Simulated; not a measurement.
**Geometry relaxation of HfWC₂ (part 1 of 2)**

The run: geometry relaxation of HfWC₂ (R-3m, 4 atoms in the cell). Method and program: DFT r2SCAN, scalar-relativistic, plane waves, PAW, no spin polarisation.

The structure derives from a Materials Project entry. It belongs to a series of runs on one base structure; here: volume × 0.94, shape and atoms relaxed.

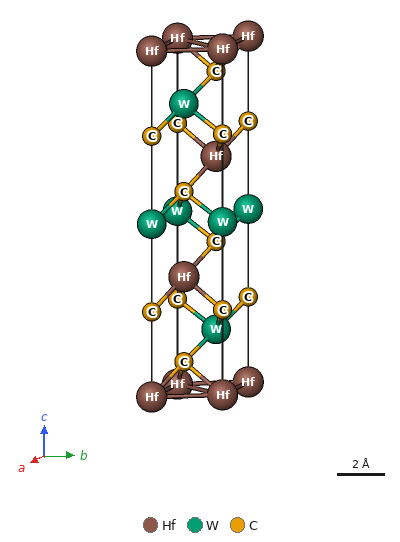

Fig. 1: The starting structure (ball-and-stick view of the cell 3 times as large as that of the calculation, set on its symmetry axes, seen slightly off an axis).

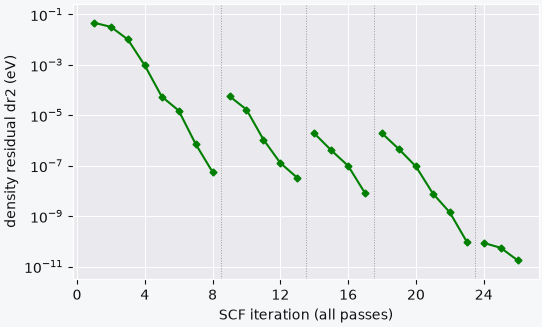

Fig. 2: Convergence of the self-consistent field: density residual dr2 against the SCF iteration. The dotted lines part the SCF passes of the relaxation: geometry steps, rejected trials and re-solves on a re-selected basis. The 5 passes take 3 to 8 iterations each, 26 in all.

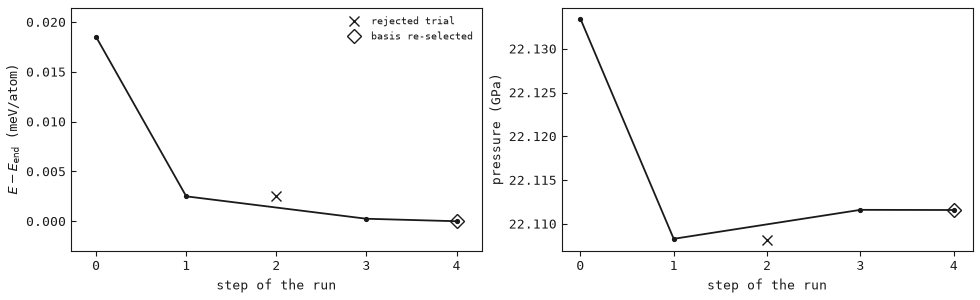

Fig. 3: Progress of the relaxation, step by step (the first geometry is step 0 here and step 1 in the log). No atom moves by more than 0.005 Å. The cell stays as it was. The space group stays R-3m (No. 166). The energy falls by next to nothing (0.0 meV per atom) in 3 geometry steps. The largest force component goes from 0.043 to 0.0001 eV/Å. Pressure: 22.13 GPa at the start and 22.11 GPa at the end. The line search rejected the trial step at point 2 (counted from 0) and went back. A last SCF at the same geometry on a re-selected plane-wave basis shifts the energy by next to nothing (0.0 meV per atom).

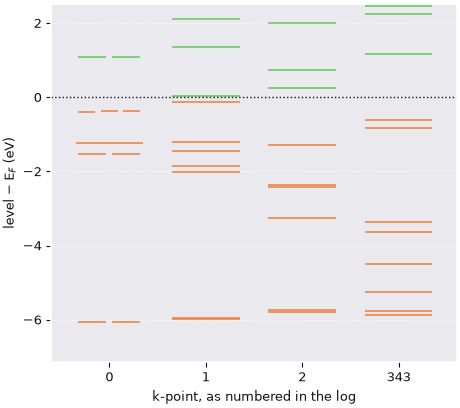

Fig. 4: Kohn–Sham levels near the Fermi level (dotted) at the few k-points that the log prints; levels within 0.02 eV of each other stand side by side. The system is metallic on the full mesh.

The input that produced these results follows, with the program's output.

Input file
```yaml
crystal:
  lattice:
    - [1.5502573685, 0.895041509, 5.0836774887]
    - [-1.5502573685, 0.895041509, 5.0836774887]
    - [0.0, -1.790083018, 5.0836774887]
  atoms:
    - { symbol: Hf, position: [0.0, 0.0, 0.0] }
    - { symbol: W, position: [0.5, 0.5, 0.5] }
    - { symbol: C, position: [0.2459481711, 0.2459481711, 0.2459481711] }
    - { symbol: C, position: [0.7540518289, 0.7540518289, 0.7540518289] }
basis:
  ecutwfc: 500
kpoints:
  mp_grid: { grid: [15, 15, 15] }
hamiltonian:
  xc: r2scan
scf:
  occupations: { method: gaussian, width: 0.1 }
output:
  forces: true
  stress: true
  eigenvalues: true
relax:
  adjacent_minimum: "off"
  f_tol: 0.01
  max_steps: 30
  cell: { stress_tol: 0.1, fix: [volume] }
```

Launched with:
```bash
dft run input.yaml --threads 1 --pin off --max-ram 2560MiB --backend cpu --events-out ev --progress --plain --runs-dir out
```

Output
```
basis.fft_grid_basis auto: the FFT boxes are laid along the combinations [[1, 0, -1], [0, 1, -1], [0, 0, 1]] of the cell's own vectors, 3.101, 3.101 and 5.390 Å long. The dense box has 24×24×40 points. Along the cell's own vectors, as sized, it would have 40×40×40, 2.78 times as many. Of the 12 symmetry operations that the crystal satisfies within crystal.symmetry.tolerance (time reversal apart; of a slab, those that keep its plane) the dense box along the cell's own vectors carries 12, and the one as laid loses 8 of those. basis.fft_grid_basis: typed keeps the cell's own vectors: state it where this run's energies or levels are differenced outside the engine with another run's, or held beside a run that keeps those vectors.
Engine: dft, aarch64-unknown-linux-gnu
Pseudopotentials: kind: paw
Pseudopotential: Hf, paw, valence charge 26, recommended cutoff 500 eV (meta_gga), Hf.paw
Pseudopotential: W, paw, valence charge 14, recommended cutoff 500 eV (meta_gga), W.paw
Pseudopotential: C, paw, valence charge 4, recommended cutoff 500 eV (meta_gga), C.paw
Functional definition: r2SCAN
  parameter k0 = 0.174
  parameter k1 = 0.065
  parameter a1 = 4.9479
  exchange = r2scan_x(k0 = k0, k1 = k1, a1 = a1)
  correlation = r2scan_c
Crystal: 4 atoms, lattice volume = 42.323 Å³
Basis set: ecut = 500 eV, 1081 PW (Γ), FFT grids on a1−a3, a2−a3, a3, exchange–correlation on 96×96×160 points (64 copies of the dense FFT grid, shifted against one another)
Bands: 29, of which v1, the nominal top of the filled ones, is band 24 counted from 1 (23 counted from 0)
Symmetry: 12 space group operations
Space group: R-3m (ITA 166), of the structure as read, at distance tolerance 3.5e-5 Å
k-points: 344 of 3375
Non-local potential: Hf, projectors of the file, l = 0: 3, l = 1: 2, l = 2: 2, l = 3: 3
Non-local potential: W, projectors of the file, l = 0: 3, l = 1: 2, l = 2: 2, l = 3: 1
Non-local potential: C, projectors of the file, l = 0: 2, l = 1: 2, l = 2: 1
PAW form: soft (Blöchl's): semilocal exchange-correlation on the pseudo side does not see the compensation charge
PAW frozen core: Hf, regenerated for the run's functional (the file was generated under x = pbe(κ = 0.804, μ = 0.2195149727645171), c = pbe(β = 0.06672455060314922))
PAW frozen core: W, regenerated for the run's functional (the file was generated under x = pbe(κ = 0.804, μ = 0.2195149727645171), c = pbe(β = 0.06672455060314922))
PAW frozen core: C, regenerated for the run's functional (the file was generated under x = pbe(κ = 0.804, μ = 0.2195149727645171), c = pbe(β = 0.06672455060314922))
PAW one-centre angular grid: Hf, 974 points (default); XC on 160 Gauss nodes
PAW one-centre angular grid: W, 590 points (default); XC on 160 Gauss nodes
PAW one-centre angular grid: C, 302 points (default); XC on 239 of its mesh's 2573 points in the sphere
Initial density: superposition of atomic densities (neutral atoms: chi_scale 0, normalization atom), corrected by the library's trained network
Initial wavefunctions: pseudopotential atomic-orbital guess
Functional: x = r2scan, c = r2scan; τ floored in thin density (d = 2e-4 eV/Å³)
SCF iter   1: F=—  HF=-26635.427000 eV  |F-HF|=—  |Δ(HF+E_count)|=         —  Δρ=1.10e-2  dr2=4.72e-2  dr2_τ=3.89e-1  ethr=1.77e-3  ⟨swp⟩=5.3  Hψ=43191  notcnv=0
preconditioner: auto → Kerker (q_TF=auto, 2.786 Å⁻¹)  [metal: Δε(μ)=0.008 eV  Ē_g=15.549 eV  σ=0.100 eV  W_gap=0.04  n_scr=16 (ndim 8)  ℏωp=35.2 eV  f_vac=0.000  D(μ)=1.07/eV (n_scr^D=2)]
SCF iter   2: F=—  HF=-26635.536264 eV  |F-HF|=—  |Δ(HF+E_count)|=   1.09e-1  Δρ=7.54e-3  dr2=3.22e-2  dr2_τ=1.24e-3  ethr=9.83e-5  ⟨swp⟩=2.0  Hψ=22109  notcnv=0  defer=251
SCF iter   3: F=—  HF=-26635.534606 eV  |F-HF|=—  |Δ(HF+E_count)|=   1.66e-3  Δρ=4.71e-3  dr2=1.02e-2  dr2_τ=4.26e-4  ethr=6.72e-5  ⟨swp⟩=2.0  Hψ=14044  notcnv=0  defer=251
SCF iter   4: F=—  HF=-26635.535717 eV  |F-HF|=—  |Δ(HF+E_count)|=   1.11e-3  Δρ=1.39e-3  dr2=9.47e-4  dr2_τ=1.14e-4  ethr=2.13e-5  ⟨swp⟩=2.0  Hψ=15226  notcnv=0  defer=251
SCF iter   5: F=—  HF=-26635.535927 eV  |F-HF|=—  |Δ(HF+E_count)|=   2.10e-4  Δρ=4.29e-4  dr2=5.53e-5  dr2_τ=6.66e-6  ethr=1.97e-6  ⟨swp⟩=2.0  Hψ=12989  notcnv=0  defer=251
SCF iter   6: F=—  HF=-26635.535999 eV  |F-HF|=—  |Δ(HF+E_count)|=   7.23e-5  Δρ=1.65e-4  dr2=1.54e-5  dr2_τ=9.76e-7  ethr=1.15e-7  ⟨swp⟩=2.0  Hψ=15969  notcnv=0  defer=251
SCF iter   7: F=—  HF=-26635.536011 eV  |F-HF|=—  |Δ(HF+E_count)|=   1.19e-5  Δρ=4.74e-5  dr2=7.24e-7  dr2_τ=3.73e-8  ethr=3.22e-8  ⟨swp⟩=2.0  Hψ=17689  notcnv=0  defer=251
SCF iter   8: F=-26635.536012 eV  HF=-26635.536012 eV  |F-HF|=2.51e-9  |Δ(HF+E_count)|=   9.57e-7  Δρ=9.64e-6  dr2=5.59e-8  dr2_τ=4.63e-9  ethr=2.08e-10  ⟨swp⟩=7.3  Hψ=50550  notcnv=0
SCF 1 converged in 8 iterations: F = -26635.536012 eV  dr2 = 5.59e-8
  greatest PAW one-centre occupation: 0.999 electrons in one spin orbital (limit 2), on the W atom at site 1 (counted from 0), in its partial waves of l = 0
relax step   1: F+E_penalty+E_count = -26635.53601205 eV  Δ(F+E_penalty+E_count) = +0.000e0 eV  max|allowed force component| = 4.290e-2 eV/Å  Δτ_max = 0.0000 Å  P = +22.133 GPa  Ω = 42.323 Å³  fix = [volume]  reactions: volume +22.133 GPa  (8 SCF iters, dr2 threshold 1.00e-7 eV, accepted)
Initial density: handed on by an earlier stage of this run
Initial wavefunctions: those handed on with the density
iter 1 solved again at ethr=1.17e-7 eV; its pass at ethr=3.10e-3 eV (dr2=5.63e-5 eV) is discarded
SCF iter   1: F=—  HF=-26635.536075 eV  |F-HF|=—  |Δ(HF+E_count)|=         —  Δρ=2.44e-4  dr2=5.71e-5  dr2_τ=7.50e-5  ethr=1.17e-7  ⟨swp⟩=2.0  Hψ=49633  notcnv=0
preconditioner: auto → Kerker (q_TF=auto, 2.786 Å⁻¹)  [metal: Δε(μ)=0.009 eV  Ē_g=15.473 eV  σ=0.100 eV  W_gap=0.05  n_scr=16 (ndim 8)  ℏωp=35.2 eV  f_vac=0.000  D(μ)=1.06/eV (n_scr^D=2)]
SCF iter   2: F=—  HF=-26635.536080 eV  |F-HF|=—  |Δ(HF+E_count)|=   4.70e-6  Δρ=1.51e-4  dr2=1.69e-5  dr2_τ=3.05e-7  ethr=1.17e-7  ⟨swp⟩=2.0  Hψ=11526  notcnv=0
SCF iter   3: F=—  HF=-26635.536077 eV  |F-HF|=—  |Δ(HF+E_count)|=   2.90e-6  Δρ=3.19e-5  dr2=1.09e-6  dr2_τ=1.48e-7  ethr=3.52e-8  ⟨swp⟩=2.3  Hψ=15565  notcnv=0
SCF iter   4: F=—  HF=-26635.536076 eV  |F-HF|=—  |Δ(HF+E_count)|=   2.89e-7  Δρ=1.69e-5  dr2=1.28e-7  dr2_τ=1.16e-8  ethr=2.27e-9  ⟨swp⟩=2.0  Hψ=16657  notcnv=0
SCF iter   5: F=-26635.536076 eV  HF=-26635.536076 eV  |F-HF|=3.83e-9  |Δ(HF+E_count)|=   8.13e-9  Δρ=9.69e-6  dr2=3.31e-8  dr2_τ=1.40e-9  ethr=2.40e-10  ⟨swp⟩=4.9  Hψ=37191  notcnv=0
SCF 2 converged in 5 iterations: F = -26635.536076 eV  dr2 = 3.31e-8
relax step   2: F+E_penalty+E_count = -26635.53607638 eV  Δ(F+E_penalty+E_count) = -6.432e-5 eV  max|allowed force component| = 6.699e-3 eV/Å  Δτ_max = 0.0019 Å  P = +22.108 GPa  Ω = 42.323 Å³  energy of the carried Pulay correction = +4.937e-17 eV  fix = [volume]  reactions: volume +22.108 GPa  (5 SCF iters, dr2 threshold 1.15e-7 eV, accepted)
iter 1 solved again at ethr=3.90e-9 eV; its pass at ethr=3.10e-3 eV (dr2=1.87e-6 eV) is discarded
SCF iter   1: F=—  HF=-26635.536064 eV  |F-HF|=—  |Δ(HF+E_count)|=         —  Δρ=7.63e-5  dr2=1.92e-6  dr2_τ=1.90e-5  ethr=3.90e-9  ⟨swp⟩=3.0  Hψ=56755  notcnv=0
preconditioner: auto → Kerker (q_TF=auto, 2.786 Å⁻¹)  [metal: Δε(μ)=0.006 eV  Ē_g=15.472 eV  σ=0.100 eV  W_gap=0.04  n_scr=16 (ndim 8)  ℏωp=35.2 eV  f_vac=0.000  D(μ)=1.06/eV (n_scr^D=2)]
SCF iter   2: F=—  HF=-26635.536076 eV  |F-HF|=—  |Δ(HF+E_count)|=   1.23e-5  Δρ=3.76e-5  dr2=4.10e-7  dr2_τ=4.21e-8  ethr=3.90e-9  ⟨swp⟩=2.0  Hψ=17942  notcnv=0
SCF iter   3: F=—  HF=-26635.536076 eV  |F-HF|=—  |Δ(HF+E_count)|=   4.38e-9  Δρ=1.44e-5  dr2=9.85e-8  dr2_τ=9.96e-9  ethr=8.54e-10  ⟨swp⟩=3.0  Hψ=18663  notcnv=0
SCF iter   4: F=-26635.536076 eV  HF=-26635.536076 eV  |F-HF|=1.27e-8  |Δ(HF+E_count)|=   4.14e-9  Δρ=4.55e-6  dr2=8.05e-9  dr2_τ=1.24e-9  ethr=8.09e-11  ⟨swp⟩=5.0  Hψ=39917  notcnv=0
SCF 3 converged in 4 iterations: F = -26635.536076 eV  dr2 = 8.05e-9
relax step   3: F+E_penalty+E_count = -26635.53607602 eV  Δ(F+E_penalty+E_count) = +3.550e-7 eV  max|allowed force component| = 5.790e-3 eV/Å  Δτ_max = 0.0000 Å  P = +22.108 GPa  Ω = 42.323 Å³  fix = [volume]  (4 SCF iters, dr2 threshold 3.88e-8 eV, rejected (line search))
iter 1 solved again at ethr=3.94e-9 eV; its pass at ethr=3.10e-3 eV (dr2=1.89e-6 eV) is discarded
```

The r2SCAN fixed-volume relaxation behind this (4 atoms in its input) took 4.2 min on one thread of Arm Neoverse V1. The host was shared, so the time is rough. The program was a development build.
